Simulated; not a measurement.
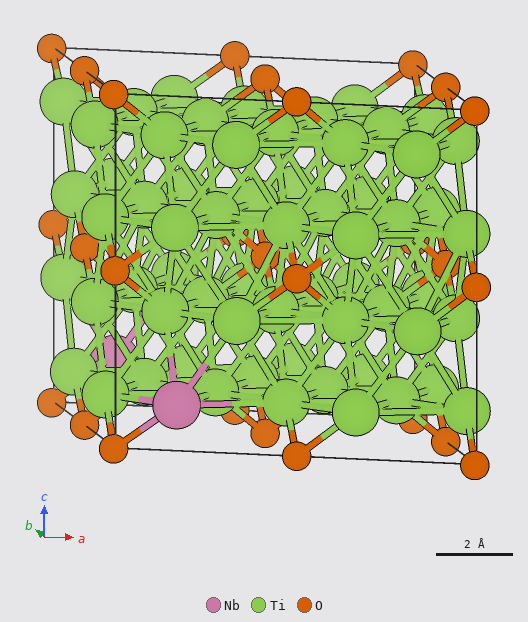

Figure 1. The structure as given in the input (ball-and-stick view of the cell of the calculation, seen at an oblique angle). Near neighbours in the crystal (not all of them lie inside the picture): Nb has 1 O at 2.18 Å and 12 Ti at 2.87 to 3.01 Å; Ti has 1 O at 2.06 to 2.10 Å and 12 Ti at 2.82 to 3.05 Å; Ti has 1 Nb at 2.87 to 3.01 Å, 1 O at 2.09 to 2.11 Å and 11 Ti at 2.83 to 3.03 Å; O has 1 Nb at 2.18 Å and 5 Ti at 2.06 to 2.10 Å; O has 6 Ti at 2.08 to 2.11 Å.

## Single-point calculation, with input and output: Ti47NbO8 (part 1 of 2)

Ti47NbO8 (defect cell, 56 atoms in the cell), computed with DFT PBE, scalar-relativistic, plane waves, PAW, spin-polarised.

The structure derives from an entry of the Crystallography Open Database.

### Input
```yaml
crystal:
  lattice:
    - [10.26, 0.0, 0.0]
    - [-5.13, 8.885421, 0.0]
    - [0.0, 0.0, 9.48]
  atoms:
    - { symbol: Nb, position: [0.1691513338, 6.70342e-05, 0.1287621898] }
    - { symbol: Ti, position: [0.1646298968, 0.0001259236, 0.6290241686] }
    - { symbol: Ti, position: [0.1647247312, 0.5002728093, 0.129460598] }
    - { symbol: Ti, position: [0.1654508619, 0.4997148305, 0.6292853559] }
    - { symbol: Ti, position: [0.6650498599, 9.38072e-05, 0.1311774295] }
    - { symbol: Ti, position: [0.6649111344, 7.57504e-05, 0.6308526552] }
    - { symbol: Ti, position: [0.6645732901, 0.4999003688, 0.1294342148] }
    - { symbol: Ti, position: [0.665818667, 0.5004544094, 0.629307185] }
    - { symbol: Ti, position: [0.0008666372, 0.1656977542, 0.1292151561] }
    - { symbol: Ti, position: [-0.000276324, 0.1652457326, 0.6294064228] }
    - { symbol: Ti, position: [-0.0013445701, 0.6647736641, 0.1286656677] }
    - { symbol: Ti, position: [0.0008472248, 0.6649706693, 0.6293206252] }
    - { symbol: Ti, position: [0.5005639154, 0.1644657068, 0.1300589461] }
    - { symbol: Ti, position: [0.5009111931, 0.1657014922, 0.6302913035] }
    - { symbol: Ti, position: [0.5002711267, 0.665198858, 0.1297724071] }
    - { symbol: Ti, position: [0.500282024, 0.6650264863, 0.6297785495] }
    - { symbol: Ti, position: [0.3339856568, 0.3353431697, 0.1287148412] }
    - { symbol: Ti, position: [0.3360069768, 0.3353249463, 0.6293497987] }
    - { symbol: Ti, position: [0.3361271208, 0.8355835809, 0.130082439] }
    - { symbol: Ti, position: [0.3353125286, 0.8344953807, 0.6303088356] }
    - { symbol: Ti, position: [0.8350280247, 0.3348975829, 0.1297166743] }
    - { symbol: Ti, position: [0.8353692951, 0.3351852281, 0.6297849823] }
    - { symbol: Ti, position: [0.835239912, 0.8343651363, 0.1292100468] }
    - { symbol: Ti, position: [0.8346388202, 0.8350465234, 0.6293887102] }
    - { symbol: Ti, position: [8.69e-05, 0.3348434216, 0.3690973078] }
    - { symbol: Ti, position: [-0.0003879569, 0.3355319838, 0.8690979072] }
    - { symbol: Ti, position: [0.0010545107, 0.8350269803, 0.3723240882] }
    - { symbol: Ti, position: [-0.0008743554, 0.8351840129, 0.8686949603] }
    - { symbol: Ti, position: [0.5003791351, 0.3354534855, 0.3690381661] }
    - { symbol: Ti, position: [0.4994187792, 0.3349548152, 0.8692172988] }
    - { symbol: Ti, position: [0.4999840551, 0.8348270867, 0.3698942463] }
    - { symbol: Ti, position: [0.4992628845, 0.8347066206, 0.8698515711] }
    - { symbol: Ti, position: [0.3354656185, 0.0001910933, 0.3738244153] }
    - { symbol: Ti, position: [0.333764086, -6.51115e-05, 0.8707607531] }
    - { symbol: Ti, position: [0.3353481844, 0.5001920577, 0.3693342021] }
    - { symbol: Ti, position: [0.3341519736, 0.4998955138, 0.8695996241] }
    - { symbol: Ti, position: [0.8362156002, 7.00457e-05, 0.3681431756] }
    - { symbol: Ti, position: [0.8334612983, 6.92809e-05, 0.8672024244] }
    - { symbol: Ti, position: [0.8352603286, 0.5000250146, 0.3693101267] }
    - { symbol: Ti, position: [0.834296704, 0.5001979235, 0.8695907418] }
    - { symbol: Ti, position: [0.1661411796, 0.1652494719, 0.3723234412] }
    - { symbol: Ti, position: [0.1639886024, 0.1649572353, 0.8687052235] }
    - { symbol: Ti, position: [0.1650033668, 0.6647863777, 0.3690181668] }
    - { symbol: Ti, position: [0.1644719248, 0.6651880225, 0.869208753] }
    - { symbol: Ti, position: [0.6652845478, 0.165451279, 0.3699212796] }
    - { symbol: Ti, position: [0.6645402289, 0.1653606443, 0.869858445] }
    - { symbol: Ti, position: [0.6654476638, 0.6654269139, 0.3691523587] }
    - { symbol: Ti, position: [0.6640781465, 0.6646036174, 0.8690937297] }
    - { symbol: O, position: [-0.0053399458, 5.85315e-05, -0.0029887969] }
    - { symbol: O, position: [-0.0012608134, 0.0001614145, 0.4997517418] }
    - { symbol: O, position: [-0.0001602243, 0.5001703842, -0.0006421029] }
    - { symbol: O, position: [0.0004765131, 0.4999241673, 0.4993006184] }
    - { symbol: O, position: [0.5015106989, 1.70264e-05, 2.0368e-06] }
    - { symbol: O, position: [0.5018074149, 8.80726e-05, 0.5008083754] }
    - { symbol: O, position: [0.4997003681, 0.4999041167, -0.0006406547] }
    - { symbol: O, position: [0.5006813666, 0.5003037833, 0.4993126957] }
magnetization:
  spin_polarized: true
basis:
  ecutwfc: 420
  fft_grid_basis: typed
kpoints:
  mp_grid: { grid: [3, 3, 1] }
hamiltonian:
  xc: pbe
  pseudopotentials: { kind: paw }
scf:
  occupations: { method: gaussian, width: 0.05 }
  n_extra_bands: 20
output:
  forces: true
  stress: false
  eigenvalues: true
  bader: false
  write_density: false
  volumetric_format: npy
  populations: true
  band_densities:
    - { e_range: [-0.25, 0.25] }
    - { e_range: [-1.2, 0.0] }
    - { e_range: [0.0, 1.2] }
  dos:
    e_range: [-30, 8]
    de: 0.02
    method: { smearing: { sigma: 0.03, scheme: gaussian } }
    projected: { site_lists: { Nb: [Nb], O: [O], Ti: [Ti] } }
checkpoint:
  read: start.run
  write: ck
  compress: false
  write_wavefunctions: false
  write_every: 100000
```

Command:
```bash
dft run input.yaml --threads 8 --pin off --max-ram 16384MiB --backend cpu --events-out ev --progress --plain --runs-dir out
```

### What the program printed
```
Warning: checkpoint.read: spin seed differs: saved 1d9595a10607…, current e7c006fae93b…; the loaded state replaces the seed-built initial guess (but the starting_ns of a DFT+U solve that opens without the state's occupation matrices), so the run may converge into the producing seed's basin, or, where the symmetry group that follows from this deck's starting moments and starting_ns does not hold the saved magnetisation, lose that magnetisation at its first build. Where atoms have moved since the state was saved, this difference can also decide whether moments are moved with them. A self-consistent run of this deck without the state starts from its starting moments and, under a DFT+U term, its starting_ns
scf.n_extra_bands = 20 over 313 filled bands (N_el = 625.0): the run solves 333 bands
Engine: dft, aarch64-unknown-linux-gnu
Pseudopotentials: kind: paw
Pseudopotential: Nb, paw, valence charge 13, recommended cutoff 420 eV (normal), Nb.paw
Pseudopotential: Ti, paw, valence charge 12, recommended cutoff 420 eV (normal), Ti.paw
Pseudopotential: O, paw, valence charge 6, recommended cutoff 420 eV (normal), O.paw
Functional definition: PBE
  parameter kappa = 0.804
  parameter beta = 0.06672455060314922
  exchange = pbe_x(kappa = kappa, mu = beta*pi^2/3)
  correlation = pbe_c(beta = beta)
Crystal: 56 atoms, lattice volume = 864.239 Å³
Basis set: ecut = 420 eV, 16855 PW (Γ), exchange–correlation on 144×144×128 points (8 copies of the dense FFT grid, shifted against one another)
Bands: 333, of which v1, the nominal top of the filled ones, is band 313 counted from 1 (312 counted from 0)
Symmetry: 1 space group operations
Space group: P1 (ITA 1), of the structure as read, at distance tolerance 9.5e-5 Å
k-points: 5 of 9 (time reversal used)
Non-local potential: Nb, projectors of the file, l = 0: 3, l = 1: 2, l = 2: 2, l = 3: 1
Non-local potential: Ti, projectors of the file, l = 0: 3, l = 1: 2, l = 2: 3, l = 3: 1
Non-local potential: O, projectors of the file, l = 0: 2, l = 1: 2, l = 2: 1
PAW form: soft (Blöchl's): semilocal exchange-correlation on the pseudo side does not see the compensation charge
PAW one-centre angular grid: Nb, 590 points (default); XC on 64 Gauss nodes
PAW one-centre angular grid: Ti, 590 points (default); XC on 64 Gauss nodes
PAW one-centre angular grid: O, 110 points (default); XC on 64 Gauss nodes
Initial density: read from a saved state, or passed on in memory by an earlier SCF of this step, an earlier step, the calling program or the single point that the run made first
Stability of the state it starts from, as read at its close in the collinear treatment: not read negative (Ritz values of 1 − χ₀K, real part plus size of imaginary part, from 0.16 to 0.26, by its mixing steps under no symmetry); its run was given moments
Initial wavefunctions: pseudopotential atomic-orbital guess
Functional: x = pbe(κ = 0.804, μ = 0.2195149727645171), c = pbe(β = 0.06672455060314922)
iter 1 solved again at ethr=9.38e-7 eV; its pass at ethr=3.10e-3 eV (dr2=5.86e-3 eV) is discarded
SCF iter   1: F=—  HF=-126600.537482 eV  |F-HF|=—  |Δ(HF+E_count)|=         —  Δρ=9.11e-7 (↑8.07e-7 ↓9.11e-7)  dr2=2.26e-8  dr2_m=4.82e-10  M=0.001 μB ∫|m|=0.001 μB  β_m=0.30  ethr=9.38e-7  ⟨swp⟩=3.0  Hψ=21524  notcnv=0
eigensolver tolerance schedule: the retry pair's looser diagonalisation over-reported the residual by 259613.26 of it (diagonalisation noise at an unbounded share of the residual, at the tolerance the schedule requests for it); recorded, not acted on — ethr = c·dr2/N_el stays at c = 1.0e-1
preconditioner: auto → Kerker (q_TF=auto, 2.585 Å⁻¹)  [metal: Δε(μ)=0.008 eV  Ē_g=3.013 eV  σ=0.050 eV  W_gap=0.09  n_scr=252 (ndim 8)  ℏωp=18.9 eV  f_vac=0.000  D(μ)=41.82/eV (n_scr^D=392)]
spin=Collinear: Kerker preconditioning applied to the charge; magnetization (m = ρ↑ − ρ↓) channel mixes plain (no charge-response kernel on spin).
SCF iter   2: F=—  HF=-126600.538168 eV  |F-HF|=—  |Δ(HF+E_count)|=   6.86e-4  Δρ=4.91e-7 (↑4.91e-7 ↓4.19e-7)  dr2=8.56e-9  dr2_m=4.25e-10  M=0.001 μB ∫|m|=0.001 μB  β_m=0.26  ethr=3.61e-12  ⟨swp⟩=7.9  Hψ=12767  notcnv=0
SCF iter   3: F=-126600.538168 eV  HF=-126600.538168 eV  |F-HF|=1.05e-9  |Δ(HF+E_count)|=  4.95e-10  Δρ=3.41e-7 (↑3.41e-7 ↓2.92e-7)  dr2=1.76e-9  dr2_m=4.04e-10  M=0.001 μB ∫|m|=0.001 μB  ethr=1.37e-12  ⟨swp⟩=1.0  Hψ=7842  notcnv=0
SCF 1 converged in 3 iterations: F = -126600.538168 eV  dr2 = 1.76e-9
  greatest PAW one-centre occupation: 0.999 electrons in one spin orbital (limit 2), on the Ti atom at site 32 (counted from 0), in its partial waves of l = 0
NSCF: frozen V_eff on 5 k-points
SCF converged after 3 iterations
Stability not told: the check came to no verdict; the value that it reports is 9.2e-2 (residual 1.0e-8): no lower mode is shown, and none is ruled out
Magnetization: 0.0011 μB (312.5006 up, 312.4994 down)
Absolute magnetization: 0.0014 μB (∫|ρ↑−ρ↓|, with the PAW one-centre terms)
Spin contamination: 0.0000 ħ² per cell (⟨S²⟩ above its minimum at these occupations)
Per-site moments (μB) at R_I (Å): [(-2.0176009747536847e-6, 0.9004363456334282), (-1.78093066417008e-6, 0.8652095053844496), (3.1664401939037575e-5, 0.8634314877952974), (2.944424390485388e-5, 0.8639992065697729), (7.946565771512529e-6, 0.8613712456615715), (4.7721566781448075e-6, 0.8574119401152208), (3.181176410650677e-5, 0.8635076779098854), (2.9567736887171243e-5, 0.8639631988182055), (-2.5377494894667305e-6, 0.8608053712037858), (-3.608029006014046e-6, 0.8615806427975907), (1.6065409031545257e-5, 0.8628542665680988), (1.4935519417167059e-5, 0.8633357152290831), (1.215166631234792e-5, 0.863634998845669), (1.2235508858751718e-5, 0.8662225114621203), (1.6132246725950635e-5, 0.8647497892114746), (1.7296793549182764e-5, 0.8645730145660767), (1.6099717418318633e-5, 0.8627655228030917), (1.4974988033319466e-5, 0.8632566341233258), (1.2050443944156047e-5, 0.8636427725547168), (1.2246356039781294e-5, 0.8662017547795126), (1.614425224321492e-5, 0.8647362541042599), (1.7096382877684043e-5, 0.8646179514692469), (-2.6416537543381497e-6, 0.8608703409994471), (-3.5502416563230065e-6, 0.8615935830419496), (1.6594340186811633e-5, 0.8638429345654074), (1.8751703704136704e-5, 0.8627378510371264), (-3.0093914318504375e-6, 0.8623808502562887), (-2.3932885652347403e-6, 0.8673177489934621), (2.709725239386116e-5, 0.8633683818672526), (2.6482815613371568e-5, 0.8634364272562233), (7.053287343635073e-6, 0.8636786958868014), (7.1703231984775685e-6, 0.8613694504530611), (-9.754877599173818e-7, 0.8616877460843563), (-1.7187274594181079e-6, 0.8713227077043462), (2.6942497079957586e-5, 0.8646634052272028), (2.5564815830911627e-5, 0.8650748519381543), (1.93650367792805e-6, 0.8589113593344793), (2.380921558074683e-6, 0.8503815322249307), (2.694348956933926e-5, 0.8646542969217915), (2.5545312939601645e-5, 0.8651356067721452), (-3.0362654950595574e-6, 0.8622196893796651), (-2.2988043217842807e-6, 0.8673138525109383), (2.6982770988633047e-5, 0.8633709376046704), (2.640614296423635e-5, 0.8635093508808663), (6.948841790070851e-6, 0.8638594196394277), (7.206287319098357e-6, 0.861356182949525), (1.6715960310531607e-5, 0.8639446880303613), (1.8690969557175887e-5, 0.8627994238216763), (8.643462244593473e-7, 0.8503815322249307), (8.121336111775117e-7, 0.8589113593344793), (-4.887232866856095e-7, 0.8627378510371264), (-3.574962233823795e-7, 0.8633357152290831), (4.8684352086868e-7, 0.861356182949525), (5.839657384723435e-7, 0.8574119401152208), (-4.855654223513412e-7, 0.8627655228030917), (-3.698669941108308e-7, 0.8632566341233258)]
Free energy (F): -126600.538168 eV
Harris-Foulkes:  -126600.538168 eV  (|F-HF|=1.05e-9)
Internal energy: -126600.485896 eV  (E = F + TS)
E sigma→0 (E₀):  -126600.512032 eV
Entropy (-TS):   -0.052271 eV (-0.933 meV/atom)
Fermi energy:    13.548218 eV
--- Per-component energies (eV) ---
  E_band       = -7320.428143
  E_kinetic    = 14609.102013
  E_local      = -41596.975241  (includes V_loc(G=0)·N_el)
  E_nonlocal   = 865.115333
  E_hartree    = 16962.200456
  E_xc         = -5356.909670
  E_vxc        = -6712.225681  (∫ρ·V_xc dr)
  E_paw        = -53566.856300  (= ΣΔE_a)
  E_vpaw       = -8409.867480  (= ΣTr[D̂ρ^β])
  E_aug_tail   = 0.024493  (compensation charges beyond the density's cutoff)
  E_ewald      = -58516.186982
  E_smearing   = -0.052271  (= −TS)
  E_closure    = -0.000000  (closes the sum)
  Σ components = -126600.538168   (vs F -126600.538168, Δ=0.00e0)
--- Forces (eV/Å), atoms counted from 1 ---
  atom   1  Nb    -0.00453413    -0.00227493     0.00837150
  atom   2  Ti    -0.00096124     0.00084162    -0.00193276
  atom   3  Ti     0.00074273    -0.00063829    -0.00075931
  atom   4  Ti    -0.00327689    -0.00143291     0.00156073
  atom   5  Ti     0.01021486    -0.00164834     0.00679575
  atom   6  Ti    -0.00697429     0.00119347     0.00028454
  atom   7  Ti    -0.00118490    -0.00230046     0.00056246
  atom   8  Ti    -0.00159036     0.00486002     0.00056526
  atom   9  Ti     0.00770771    -0.00703711    -0.00107064
  atom  10  Ti    -0.00239710     0.00197692    -0.00286108
  atom  11  Ti     0.00871657    -0.00321983     0.00148382
  atom  12  Ti    -0.00274592    -0.00281805     0.00025259
  atom  13  Ti    -0.00193936     0.00646901    -0.00327512
  atom  14  Ti    -0.00038469    -0.00085125     0.00248015
  atom  15  Ti    -0.00122648    -0.00189749     0.00020364
  atom  16  Ti    -0.00177753     0.00601115    -0.00037580
  atom  17  Ti     0.00530519     0.00298088    -0.00039822
  atom  18  Ti    -0.00112032    -0.00242219     0.00099732
  atom  19  Ti    -0.00207691    -0.00287868    -0.00405657
  atom  20  Ti     0.00045746     0.00060110     0.00061031
  atom  21  Ti     0.00118423     0.00379358     0.00073562
  atom  22  Ti    -0.00080572    -0.00509397     0.00050885
  atom  23  Ti     0.00429253     0.01036406    -0.00283650
  atom  24  Ti    -0.00213378    -0.00544618    -0.00106259
  atom  25  Ti     0.00426126    -0.00488314     0.00088062
  atom  26  Ti    -0.00131644    -0.00721379    -0.00013440
  atom  27  Ti     0.00041686     0.00100326    -0.00398068
  atom  28  Ti     0.00193211     0.00238721    -0.00113082
  atom  29  Ti    -0.00686863     0.00503700    -0.00315894
  atom  30  Ti    -0.00294378     0.00031737     0.00362664
  atom  31  Ti    -0.00068323     0.00293628    -0.00213440
  atom  32  Ti    -0.00165512    -0.00292097    -0.00170040
  atom  33  Ti    -0.00401657    -0.00219169     0.00859819
  atom  34  Ti     0.00434213     0.00618874     0.01569475
  atom  35  Ti    -0.00065225     0.00398322     0.00052119
  atom  36  Ti     0.00315688     0.00575976     0.00001709
  atom  37  Ti    -0.00579381     0.00180569     0.00071238
  atom  38  Ti     0.00062462     0.00130451    -0.00296089
  atom  39  Ti    -0.00091826    -0.00226805     0.00146694
  atom  40  Ti     0.00449411    -0.00176453    -0.00104398
  atom  41  Ti    -0.00002497    -0.00160857    -0.00366386
  atom  42  Ti     0.00720781    -0.00434244    -0.00280580
  atom  43  Ti    -0.00505807    -0.00382443    -0.00075902
  atom  44  Ti     0.00212574    -0.00554005     0.00253142
  atom  45  Ti     0.00087663    -0.00514300    -0.00213714
  atom  46  Ti     0.00211433     0.00222689    -0.00341040
  atom  47  Ti     0.00212698     0.00034642     0.00104720
  atom  48  Ti     0.00438443     0.00640179    -0.00109824
  atom  49  O     -0.01294646     0.00054063     0.00411650
  atom  50  O      0.00826920    -0.00184773    -0.00309757
  atom  51  O     -0.00144466    -0.00043204     0.00162906
  atom  52  O      0.00137214     0.00127588     0.00029914
  atom  53  O     -0.00011269     0.00020335    -0.01094863
  atom  54  O     -0.00781909     0.00094468    -0.00483979
```

Time and hardware: the run behind this (56 atoms in its input, 3 SCF iterations) took 31 min (wall time) on 8 threads of Arm Neoverse N1, with a peak memory of 14 GiB. The host was shared, and the program was a development build.
